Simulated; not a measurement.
# Y2AlSi2: element swaps in one structure

The structure type of Y2AlSi2 is kept and its elements are changed: Al → Tl, Si → C. Wanted are volume, gap and formation energy of each.

Computed with an electronic-structure code (DFT r2SCAN, scalar-relativistic, plane waves, PAW, unless a step's input says otherwise).

### Step 1. Starting point

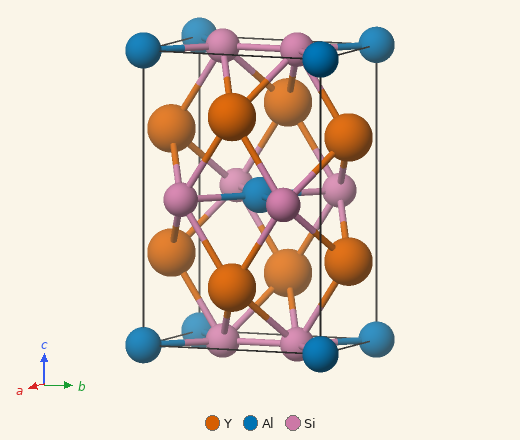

The starting structure, seen slightly off an axis (yttrium orange, aluminium blue, silicon pink). Atoms on the faces are drawn again on the opposite ones. The cell drawn here is the conventional one.

Structure file:

```
CELL_PARAMETERS angstrom
-2.03840 2.85522 4.37494
2.03840 -2.85522 4.37494
2.03840 2.85522 -4.37494
ATOMIC_POSITIONS crystal
Y 0.28937 0.78937 0.50000
Y 0.71063 0.21063 0.50000
Al 0.00000 0.00000 0.00000
Si 0.71041 0.50000 0.21041
Si 0.28959 0.50000 0.78959
```

It is the result of an earlier relaxation at this level (volume 20.37 Å³/atom; gap on the mesh: none (metal)).

### Step 2. Swap Al → Tl, Si → C

Y2TlC2 starts from the relaxed positions of Y2AlSi2, with all lengths scaled by 0.956, a guess from tabulated radii.

### Step 3. Quick check of gap, pressure and forces (Y2TlC2)

input.yaml

```yaml
crystal:
  lattice:
    - [-1.9494527165, 2.730624391, 4.1840315291]
    - [1.9494527165, -2.730624391, 4.1840315291]
    - [1.9494527165, 2.730624391, -4.1840315291]
  atoms:
    - { symbol: "Y", position: [0.289373369, 0.789373369, 0.5] }
    - { symbol: "Y", position: [0.710626631, 0.210626631, 0.5] }
    - { symbol: Tl, position: [0.0, 0.0, 0.0] }
    - { symbol: C, position: [0.7104078642, 0.5, 0.2104078642] }
    - { symbol: C, position: [0.2895921358, 0.5, 0.7895921358] }
basis:
  ecutwfc: 500
kpoints:
  mp_grid: { grid: [6, 6, 6] }
hamiltonian:
  xc: r2scan
scf:
  occupations: { method: gaussian, width: 0.1 }
output:
  forces: true
  stress: true
  eigenvalues: true
```

The run is started by

```bash
> dft run input.yaml --threads 1 --pin off --max-ram 2560MiB --backend cpu --events-out ev --progress --plain --runs-dir out
```

Output, shortened:

```text
[...]
SCF converged after 8 iterations
Free energy (F): -19678.633402 eV
[...]
E sigma→0 (E₀):  -19678.625428 eV
Entropy (-TS):   -0.015947 eV (-3.189 meV/atom)
Fermi energy:    12.177428 eV
[...]
--- Forces (eV/Å), atoms counted from 1 ---
  atom   1  Y      0.00000000     0.00000000     1.03545581
  atom   2  Y      0.00000000     0.00000000    -1.03545581
  atom   3  Tl     0.00000000     0.00000000     0.00000000
  atom   4  C      0.00000000    -1.91381248     0.00000000
  atom   5  C      0.00000000     1.91381248     0.00000000
[...]
--- Stress (GPa, compression-positive) ---
       -3.401410       0.000000       0.000000
        0.000000      -0.259733       0.000000
        0.000000       0.000000     -13.282976
  P = ⅓ Tr σ = -5.6480 GPa (-56.480 kbar)
--- Band table (eV; the first three rows and the last of 46) ---
  k-point 0: bands = ["-31.9823", "-31.8870", "-11.6451", "-11.3722", "-11.2859", "-11.2596", "-11.1003", "-11.0713", "-0.8181", "0.1118", "0.1631", "0.1983", "0.2040", "0.5820", "2.7966", "6.2689", "9.0368", "9.4758", "10.4329", "11.1590", "11.4341", "11.6326", "13.1715", "14.2114", [...]
[...]
```

It took 18 s on 1 thread of Arm Neoverse V1, shared host; peak memory 0.7 GiB.

From the probe: pressure -5.6 GPa, largest force 1.91 eV/Å, gap on this mesh none (metal). Stress or forces are large, so a loose relaxation on a coarse mesh comes first.

(Continued in part 2 of 3.)
